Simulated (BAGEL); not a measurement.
# HF/6-31G(d) (density fitting with cc-pvqz-jkfit, spherical functions) run of C3H9As (trimethylarsine)

What is the vertical singlet–triplet gap of C3H9As (trimethylarsine) at HF/6-31G* (density fitting with cc-pvqz-jkfit, spherical functions)? 

The results are computed with BAGEL 1.2.2.

5 further runs of the same task are left out: 3 that didn't finish, 2 set aside as unsound or not needed. Runs told in other sessions of the task aren't counted.

**What was measured.**

NIST CCCBDB quotes, for the gas: dipole moment 0.86 D.

The results are compared with them further down.

### 1 The structure to begin with

C3H9As has 13 atoms, charge 0, and is taken as a singlet. SMILES: `C[As](C)C`. The shape is that of a PBE0-D4/def2-TZVP optimisation.

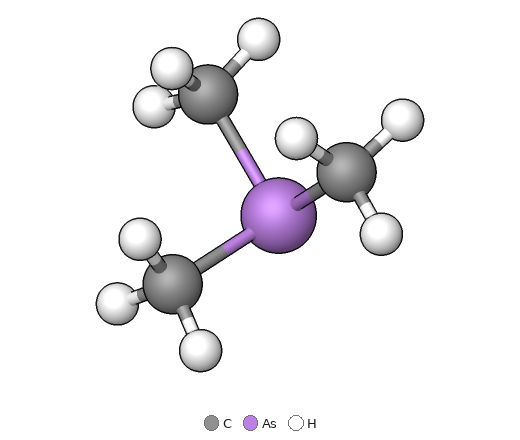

The structure, seen from a chosen angle (carbon grey, arsenic purple, hydrogen white).

### 2 The energy at HF/6-31G(d) (density fitting with cc-pvqz-jkfit, spherical functions)

Input file input.json:

```json
{ "bagel" : [

{
  "title" : "molecule",
  "basis" : "6-31gs.json",
  "df_basis" : "cc-pvqz-jkfit",
  "angstrom" : "true",
  "geometry" : [
    { "atom" : "C", "xyz" : [   -0.578820,    1.430200,   -0.712790 ] },
    { "atom" : "As", "xyz" : [    0.598620,   -0.138390,   -0.831370 ] },
    { "atom" : "C", "xyz" : [    1.408560,    0.036190,    0.950320 ] },
    { "atom" : "C", "xyz" : [   -0.748800,   -1.485090,   -0.349960 ] },
    { "atom" : "H", "xyz" : [    0.022340,    2.338700,   -0.772010 ] },
    { "atom" : "H", "xyz" : [   -1.142220,    1.430610,    0.222580 ] },
    { "atom" : "H", "xyz" : [   -1.274840,    1.424070,   -1.552920 ] },
    { "atom" : "H", "xyz" : [    0.645290,    0.175720,    1.718620 ] },
    { "atom" : "H", "xyz" : [    1.985860,   -0.862000,    1.174550 ] },
    { "atom" : "H", "xyz" : [    2.087030,    0.890550,    0.956780 ] },
    { "atom" : "H", "xyz" : [   -0.256340,   -2.442970,   -0.176020 ] },
    { "atom" : "H", "xyz" : [   -1.450900,   -1.605410,   -1.176320 ] },
    { "atom" : "H", "xyz" : [   -1.295780,   -1.192150,    0.548560 ] }
  ]
},
{ "title" : "hf" },
{ "title" : "print", "file" : "orbitals.molden", "orbitals" : "true" }

]}
```

The basis set 6-31G* is read from a file made from the Basis Set Exchange's data (not shown).

The run is started by

```console
$ BAGEL_NUM_THREADS=1 BAGEL input.json > input.out
```

Standard output:

```text
* using 1 threads per process

  ===============================================================
  ===============================================================

  *** Geometry ***

  { "atom" : "C", "xyz" : [     -1.093811,      2.702686,     -1.346978 ] },
  { "atom" : "As", "xyz" : [      1.131228,     -0.261519,     -1.571062 ] },
  { "atom" : "C", "xyz" : [      2.661793,      0.068389,      1.795845 ] },
  { "atom" : "C", "xyz" : [     -1.415027,     -2.806413,     -0.661329 ] },
  { "atom" : "H", "xyz" : [      0.042216,      4.419502,     -1.458887 ] },
  { "atom" : "H", "xyz" : [     -2.158483,      2.703461,      0.420615 ] },
  { "atom" : "H", "xyz" : [     -2.409098,      2.691102,     -2.934593 ] },
  { "atom" : "H", "xyz" : [      1.219421,      0.332063,      3.247721 ] },
  { "atom" : "H", "xyz" : [      3.752732,     -1.628944,      2.219578 ] },
  { "atom" : "H", "xyz" : [      3.943915,      1.682896,      1.808052 ] },
  { "atom" : "H", "xyz" : [     -0.484412,     -4.616544,     -0.332630 ] },
  { "atom" : "H", "xyz" : [     -2.741804,     -3.033785,     -2.222923 ] },
  { "atom" : "H", "xyz" : [     -2.448669,     -2.252837,      1.036628 ] },

  Number of auxiliary basis functions:      995

  Since a DF basis is specified, we compute 2- and 3-index integrals:
    o Being stored without compression. Storage requirement is 0.067 GB

  Number of basis functions:       92
  Number of electrons      :       60

    * METHOD: MOLECULE                             1.18

  *** RHF ***

  === Nuclear Repulsion ===
   290.9523806721

      * DIIS with orbital gradients will be used.

  === RHF iteration (6-31gs.json) ===
      0      -2352.60368206          0.01300586           0.25
      1      -2352.71993214          0.00502096           0.24
      2      -2352.73786267          0.00126037           0.25
      3      -2352.73948355          0.00013304           0.26
      4      -2352.73951397          0.00003682           0.29
      5      -2352.73951735          0.00001335           0.29
      6      -2352.73951765          0.00000508           0.25
      7      -2352.73951770          0.00000116           0.25
      8      -2352.73951770          0.00000019           0.25
      9      -2352.73951770          0.00000006           0.26
     10      -2352.73951770          0.00000002           0.28
     11      -2352.73951770          0.00000000           0.30
    * SCF iteration converged.

    * Permanent dipole moment:
           (    0.277193,    -0.064074,    -0.384936) a.u.

    * METHOD: HF                                   3.65

    * METHOD: PRINT                                0.01

  ===============================================================
```

Run time: 5.1 s. Hardware: 1 thread of Arm Neoverse V2, shared host; peak memory 0.26 GiB.

### 3 The triplet, same level

Input file input.json:

```json
{ "bagel": [

{
  "title": "molecule",
  "basis": "6-31gs.json",
  "df_basis": "cc-pvqz-jkfit",
  "angstrom": "true",
  "geometry": [
    { "atom": "C", "xyz": [      -0.578820,       1.430200,      -0.712790 ] },
    { "atom": "As", "xyz": [       0.598620,      -0.138390,      -0.831370 ] },
    { "atom": "C", "xyz": [       1.408560,       0.036190,       0.950320 ] },
    { "atom": "C", "xyz": [      -0.748800,      -1.485090,      -0.349960 ] },
    { "atom": "H", "xyz": [       0.022340,       2.338700,      -0.772010 ] },
    { "atom": "H", "xyz": [      -1.142220,       1.430610,       0.222580 ] },
    { "atom": "H", "xyz": [      -1.274840,       1.424070,      -1.552920 ] },
    { "atom": "H", "xyz": [       0.645290,       0.175720,       1.718620 ] },
    { "atom": "H", "xyz": [       1.985860,      -0.862000,       1.174550 ] },
    { "atom": "H", "xyz": [       2.087030,       0.890550,       0.956780 ] },
    { "atom": "H", "xyz": [      -0.256340,      -2.442970,      -0.176020 ] },
    { "atom": "H", "xyz": [      -1.450900,      -1.605410,      -1.176320 ] },
    { "atom": "H", "xyz": [      -1.295780,      -1.192150,       0.548560 ] }
  ]
},

{
  "title": "uhf",
  "nopen": 2
},

{
  "title": "print",
  "file": "orbitals.molden",
  "orbitals": "true"
}

]}
```

The basis set 6-31G* is read from a file made from the Basis Set Exchange's data (not shown).

The run is started by

```console
$ BAGEL_NUM_THREADS=1 BAGEL input.json > input.out
```

Standard output:

```text
* using 1 threads per process

  ===============================================================
  ===============================================================

  *** Geometry ***

  { "atom" : "C", "xyz" : [     -1.093811,      2.702686,     -1.346978 ] },
  { "atom" : "As", "xyz" : [      1.131228,     -0.261519,     -1.571062 ] },
  { "atom" : "C", "xyz" : [      2.661793,      0.068389,      1.795845 ] },
  { "atom" : "C", "xyz" : [     -1.415027,     -2.806413,     -0.661329 ] },
  { "atom" : "H", "xyz" : [      0.042216,      4.419502,     -1.458887 ] },
  { "atom" : "H", "xyz" : [     -2.158483,      2.703461,      0.420615 ] },
  { "atom" : "H", "xyz" : [     -2.409098,      2.691102,     -2.934593 ] },
  { "atom" : "H", "xyz" : [      1.219421,      0.332063,      3.247721 ] },
  { "atom" : "H", "xyz" : [      3.752732,     -1.628944,      2.219578 ] },
  { "atom" : "H", "xyz" : [      3.943915,      1.682896,      1.808052 ] },
  { "atom" : "H", "xyz" : [     -0.484412,     -4.616544,     -0.332630 ] },
  { "atom" : "H", "xyz" : [     -2.741804,     -3.033785,     -2.222923 ] },
  { "atom" : "H", "xyz" : [     -2.448669,     -2.252837,      1.036628 ] },

  Number of auxiliary basis functions:      995

  Since a DF basis is specified, we compute 2- and 3-index integrals:
    o Being stored without compression. Storage requirement is 0.067 GB

  Number of basis functions:       92
  Number of electrons      :       60

    * METHOD: MOLECULE                             1.26

  *** Open-shell HF ***

  === Nuclear Repulsion ===
   290.9523806721

      * DIIS with orbital gradients will be used.

  === UHF iteration (6-31gs.json) ===
      0      -2352.38191036          0.02534929           0.62
      1      -2352.51534447          0.00992300           0.63
      2      -2352.53699750          0.00443654           0.65
      3      -2352.54174785          0.00111172           0.58
      4      -2352.54283520          0.00028563           0.63
      5      -2352.54298457          0.00015136           0.62
      6      -2352.54303807          0.00008052           0.55
      7      -2352.54306620          0.00005819           0.57
      8      -2352.54309277          0.00002589           0.60
      9      -2352.54309660          0.00000891           0.57
     10      -2352.54309694          0.00000464           0.57
     11      -2352.54309712          0.00000374           0.61
     12      -2352.54309723          0.00000353           0.58
     13      -2352.54309732          0.00000345           0.55
     14      -2352.54309745          0.00000340           0.60
     15      -2352.54309768          0.00000334           0.59
     16      -2352.54309811          0.00000321           0.56
     17      -2352.54309905          0.00000284           0.59
     18      -2352.54310070          0.00000236           0.61
     19      -2352.54310104          0.00000200           0.57
     20      -2352.54310186          0.00000227           0.58
     21      -2352.54310183          0.00000112           0.61
     22      -2352.54310196          0.00000100           0.58
     23      -2352.54310197          0.00000064           0.56
     24      -2352.54310201          0.00000035           0.62
     25      -2352.54310202          0.00000021           0.58
     26      -2352.54310203          0.00000015           0.55
     27      -2352.54310203          0.00000011           0.60
     28      -2352.54310203          0.00000009           0.59
     29      -2352.54310203          0.00000005           0.55
     30      -2352.54310203          0.00000004           0.58
     31      -2352.54310203          0.00000003           0.60
     32      -2352.54310203          0.00000002           0.56
     33      -2352.54310203          0.00000001           0.57
     34      -2352.54310203          0.00000001           0.60
    * SCF iteration converged.

    * S^2 (UHF) is 2.0125

    * Permanent dipole moment:
           (    0.276108,    -0.057626,    -0.334080) a.u.

    * METHOD: UHF                                 21.13

    * METHOD: PRINT                                0.01

  ===============================================================
```

It took 23 s on 1 thread of Arm Neoverse V2, shared host; peak memory 0.26 GiB.

### 4 Outcome

At HF/6-31G* (density fitting with cc-pvqz-jkfit, spherical functions):

| quantity | value |
| --- | --- |
| singlet: total energy | -2352.73952 Eh |
| singlet: dipole moment | 1.22 D |
| singlet: HOMO energy | -8.83 eV |
| singlet: LUMO energy | 4.77 eV |
| singlet: HOMO–LUMO gap | 13.60 eV |
| triplet: total energy | -2352.54310 Eh |
| triplet: dipole moment | 1.11 D |
| triplet: ⟨S²⟩ | 2.013 |
| vertical energy of the triplet above the singlet | 5.345 eV |

What this shows: At this shape the triplet lies 5.34 eV (516 kJ/mol) above the singlet. At HF/6-31G*: The measured dipole moment is 0.86 D (NIST CCCBDB); the computed value is 0.36 D (41 %) too high.
